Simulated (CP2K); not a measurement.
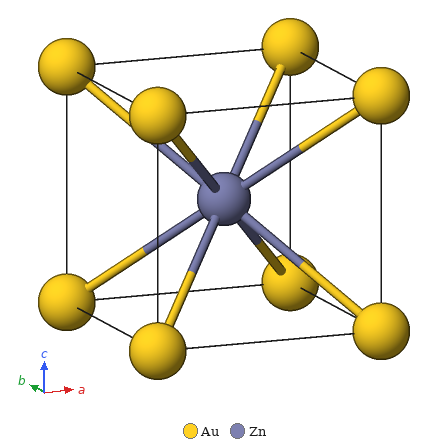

System: ZnAu, space group Pm-3m (No. 221). The picture shows the conventional cell.

The given structure:
```yaml
crystal:
  lattice:
    - [3.14700, 0.00000, 0.00000]
    - [0.00000, 3.14700, 0.00000]
    - [0.00000, 0.00000, 3.14700]
  atoms:
    - { symbol: Au, position: [0.00000, 0.00000, 0.00000] }
    - { symbol: Zn, position: [0.50000, 0.50000, 0.50000] }
```

How it was computed, with CP2K 2026.2: DFT in Gaussian orbitals with a plane-wave density, no spin polarisation; energies at scaled volumes of the given cell, shape and fractions fixed, counted from the fit's minimum, third-order Birch-Murnaghan fit. Level: r2SCAN.

- k mesh: 8×8×8
- occupations: Fermi–Dirac
- smearing width: 0.1 eV
- potentials: GTH SCAN with UZH TZVP basis
- density cutoff: 9184 eV
- program settings: ngrids 4, basis sets Au TZVP-MOLOPT-SCAN-GTH-q11, basis sets Zn TZVP-MOLOPT-SCAN-GTH-q12, cutoff ry 675 Ry, rel cutoff ry 60 Ry

Predict the energy and pressure against volume. The volume takes the values 14.65, 14.96, 15.27, 15.58, 15.89, 16.21, 16.52 Å³/atom.

A third-order Birch–Murnaghan fit gives V0 = 15.70 Å³/atom, B0 = 142 GPa and B′ = 5.2. The energy is 35.78 meV/atom at volume 14.65 Å³/atom and 17.07 meV/atom at 16.52 Å³/atom; the lowest computed point is at volume 15.58 Å³/atom (0.38 meV/atom). The pressure falls from 11.74 GPa at volume 14.65 Å³/atom to −6.33 GPa at 16.52 Å³/atom, and changes sign near 15.70 Å³/atom.

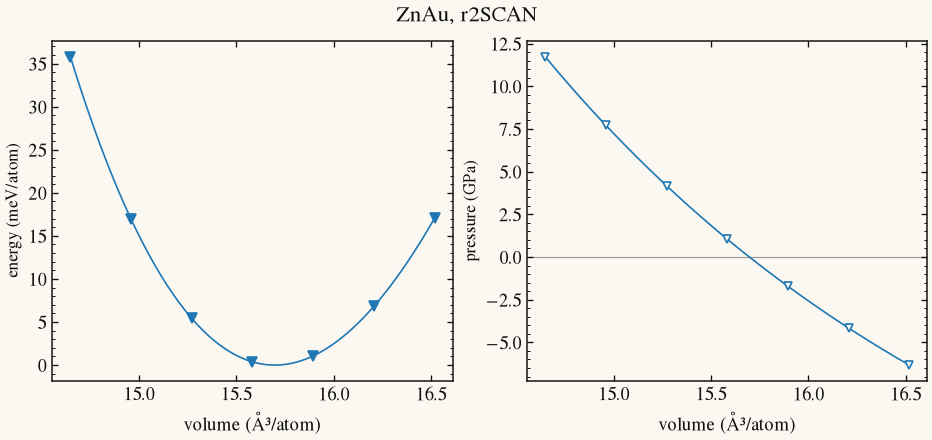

Caveats: spin-orbit coupling left out, heavy elements.

Run time: the r2SCAN equation of state behind this (2 atoms in its input) took 37 min on one thread of AMD EPYC 7R43 (Zen 3). The host was shared with other jobs, which can slow a run.
